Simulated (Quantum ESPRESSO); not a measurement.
# Phonon dispersion of LiF

Griceite (LiF) in the cubic space group Fm3̄m; a = 3.905 Å. The phonons were computed with LDA in Quantum ESPRESSO from force constants that density-functional perturbation theory gave on 4 × 4 × 4 wavevectors (a plane-wave cutoff of 1143 eV and 8 × 8 × 8 k-points), at the computed lattice constants. The density of states beside it is slightly smoothed.

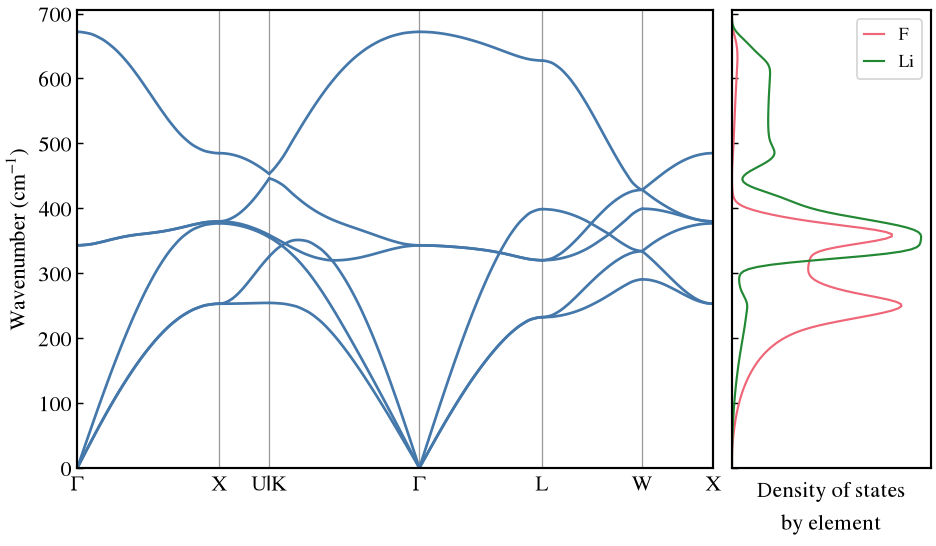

The highest frequency on these lines is 672 cm⁻¹, at Γ. In the lowest 30 % of the frequency range F has 79 % of the density of states, in the highest quarter Li has 90 %. Along Γ–X, for example, the two lowest branches coincide: they are the transverse acoustic pair, which reaches 253 cm⁻¹ at X. With these modes the heat capacity at 300 K is 79 % of the Dulong–Petit value.

Wall times in the study that this comes from, which may hold more runs than are used here (LDA, LiF, 2 atoms, k-mesh 8×8×8, cutoff 84 Ry), on shared hosts:

| program | run | q-mesh | hardware | wall time |
| --- | --- | --- | --- | --- |
| Quantum ESPRESSO's pw.x | SCF | – | 4 MPI ranks of Arm Neoverse V1 | 1.6 s |
| Quantum ESPRESSO's ph.x | phonons by linear response | 4×4×4 | 4 MPI ranks of Arm Neoverse V1 | 5.2 min |
| Quantum ESPRESSO's matdyn.x | phonon dispersion | 4×4×4 | 1 thread of Arm Neoverse V1 | 0.49 s |

Each time is that of one step. Some steps read the files of earlier runs, which need not all be listed here.

[This study's Quantum ESPRESSO runs used version 7.5.]
